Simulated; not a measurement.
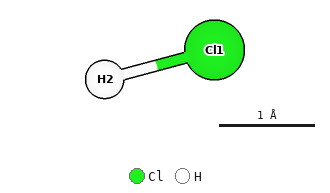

The starting structure (ball-and-stick view, seen at a tilt; atoms are numbered from 1 in the order of the input).

## HCl: geometry relaxation

System: HCl.
Method: RKS PBE0-D4/def2-TZVP.

Figures and captions count atoms from 1; the log counts them from 0 in places.

## The input
```yaml
crystal:
  periodic: [false, false, false]
  atoms:
    - {symbol: Cl, position_ang: [-1.306470, -0.562904, -2.032503]}
    - {symbol: H, position_ang: [-0.878818, 0.646314, -1.916531]}
basis:
  gaussian: {orbitals: def2-TZVP}
hamiltonian: {xc: pbe0, dispersion: d4}
relax: {f_tol: 0.005, max_steps: 200}
```

Hardware: 4 threads of Intel Xeon, 81 GiB of memory available, shared host.

Run as:
```bash
dft run in.yaml --threads 4 --pin off --events-out ev --progress --plain --max-ram 9574MiB
```

## Output
```
Functional definition: PBE0
  name "PBE0"
  cite "Adamo & Barone, J. Chem. Phys. 110, 6158 (1999) doi:10.1063/1.478522"
  cite "Perdew, Burke & Ernzerhof, Phys. Rev. Lett. 77, 3865 (1996) doi:10.1103/PhysRevLett.77.3865"
  parent pbe
  parameter a = 0.25
  parameter kappa = 0.804
  parameter beta = 0.06672455060314922
  exchange = (1 - a)*pbe_x(kappa = kappa, mu = beta*pi^2/3) + a*exact_x
  correlation = pbe_c(beta = beta)
312 factors; their error is unknown
mean field evaluation 1: about -12535.0579 eV, gradient 9.4e0 eV
mean field evaluation 2: about -12535.1376 eV, gradient 8.7e0 eV
mean field evaluation 4: about -12535.2765 eV, gradient 2.2e-1 eV
mean field evaluation 8: about -12535.3152 eV, gradient 5.8e-4 eV
mean field -12535.31516845 eV, -460.6643356987 hartree, gradient 4.2e-5 eV, S^2 0.000000; 0 other end points of the search recorded, 0 dependent functions left out
the calculation of the forces begins
reference -12535.31518384 eV, -460.6643362643 hartree; 9, 9 occupied and 34, 34 virtual orbitals, 312 factors
relax step   1: F+E_penalty+E_count = -12535.31975342 eV  Δ(F+E_penalty+E_count) = +0.000e0 eV  max|allowed force component| = 2.662e-1 eV/Å  Δτ_max = 0.0000 Å  (20 SCF iters, accepted)
these checks for a lower state are left out or cut short: starts, cluster_reference, orbital_swaps, neighbouring_geometries, increment
312 factors; their error is unknown
mean field evaluation 16: about -12535.3162 eV, gradient 9.5e-6 eV
mean field -12535.31624587 eV, -460.6643752932 hartree, gradient 9.8e-6 eV, S^2 0.000000; 0 other end points of the search recorded, 0 dependent functions left out
the calculation of the forces begins
reference -12535.31626123 eV, -460.6643758578 hartree; 9, 9 occupied and 34, 34 virtual orbitals, 312 factors
relax step   2: F+E_penalty+E_count = -12535.32082664 eV  Δ(F+E_penalty+E_count) = -1.073e-3 eV  max|allowed force component| = 1.087e-1 eV/Å  Δτ_max = 0.0027 Å  (25 SCF iters, accepted)
these checks for a lower state are left out or cut short: starts, cluster_reference, orbital_swaps, neighbouring_geometries, increment
312 factors; their error is unknown
mean field -12535.31645840 eV, -460.6643831036 hartree, gradient 1.0e-5 eV, S^2 0.000000; 0 other end points of the search recorded, 0 dependent functions left out
the calculation of the forces begins
reference -12535.31647375 eV, -460.6643836675 hartree; 9, 9 occupied and 34, 34 virtual orbitals, 312 factors
relax step   3: F+E_penalty+E_count = -12535.32103627 eV  Δ(F+E_penalty+E_count) = -2.096e-4 eV  max|allowed force component| = 1.609e-3 eV/Å  Δτ_max = 0.0018 Å  (25 SCF iters, accepted)
312 factors; their error is unknown
mean field evaluation 32: about -12535.1426 eV, gradient 8.7e0 eV
```

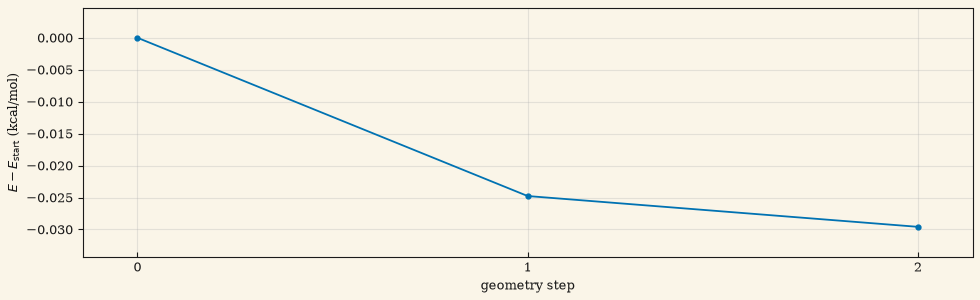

Progress of the relaxation, step by step (the first geometry is step 0 here and step 1 in the log). The largest moves after the best rigid fit, 0.005 Å, are those of Cl1 and H2. Largest moves by element: Cl 0.005 Å, H 0.005 Å. Among the contacts that change: Cl1–H2 1.288 → 1.279 Å. The energy falls by 0.03 kcal/mol in 2 geometry steps. Largest force component: 0.27 eV/Å at the start, 0.0016 eV/Å at the end. (Atoms are counted from 1 in the order of the input.)

```
mean field -12535.31645840 eV, -460.6643831036 hartree, gradient 1.0e-5 eV, S^2 0.000000; 1 other end points of the search recorded, 0 dependent functions left out
the calculation of the forces begins
reference -12535.31647375 eV, -460.6643836675 hartree; 9, 9 occupied and 34, 34 virtual orbitals, 312 factors
Total energy: -12535.32105161 eV, -460.6645519010 hartree
Atom 0 at    -1.304971    -0.558665    -2.032096 Å, force    -0.000569    -0.001609    -0.000154 eV/Å
Atom 1 at    -0.880317     0.642075    -1.916938 Å, force     0.000569     0.001609     0.000154 eV/Å
Dipole moment:     0.087202     0.246571     0.023648 e Å
```

## Trajectory as extended XYZ (Å, eV, eV/Å), 3 frames, from step=1 to step=3
```
2
Properties=species:S:1:pos:R:3:forces:R:3 step=1 energy=-12535.31975
Cl   -1.3065   -0.5629   -2.0325    0.0942   0.2662   0.0255
H    -0.8788    0.6463   -1.9165   -0.0942  -0.2662  -0.0255
2
Properties=species:S:1:pos:R:3:forces:R:3 step=2 energy=-12535.32083
Cl   -1.3056   -0.5604   -2.0323    0.0384   0.1087   0.0104
H    -0.8797    0.6438   -1.9168   -0.0384  -0.1087  -0.0104
2
Properties=species:S:1:pos:R:3:forces:R:3 step=3 energy=-12535.32104
Cl   -1.3050   -0.5587   -2.0321   -0.0006  -0.0016  -0.0002
H    -0.8803    0.6421   -1.9169    0.0006   0.0016   0.0002
```

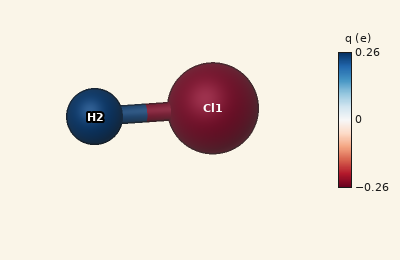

Mulliken charges, as the colour of each atom (ball-and-stick view, seen at a tilt; atoms are numbered from 1 in the order of the input). By element: Cl −0.25 and H +0.25 e.

## Results in brief

| quantity | value |
| --- | --- |
| outcome | converged |
| total energy | −12535.3211 eV |
| mean-field energy | −12535.3165 eV |
| dispersion energy | −0.0046 eV |
| SCF solution under orbital rotations | stable |
| largest force (length of the vector) at the end | 0.002 eV/Å |
| dipole moment | 1.26 D |
| peak memory | 0.49 GiB |

The PBE0-D4/def2-TZVP relaxation behind this (2 atoms in its input) needed 0.35 s on 4 threads of Intel Xeon 6975P-C. The machine was shared with other jobs. The program was a development build.
